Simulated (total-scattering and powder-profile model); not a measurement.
# Pair distribution function of Cs

Cs in the cubic space group Im3̄m, with a = 6.067 Å. G(r) = 4πr(ρ(r) − ρ₀) was simulated for neutrons from the atoms' positions and thermal motion, cut at Q = 30 Å⁻¹ as a measurement would be.

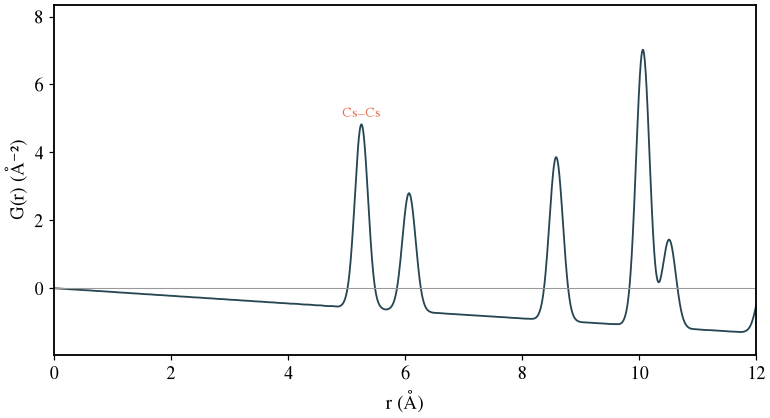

Cs–Cs pairs make the first peak, at 5.25 Å. In the structure Cs has eight Cs neighbours at 5.25 Å. Next come Cs–Cs pairs at 6.07 Å. Below the first distance there are no pairs, so G(r) falls along −4πρ₀r, here with ρ₀ = 0.009 atoms/Å³.
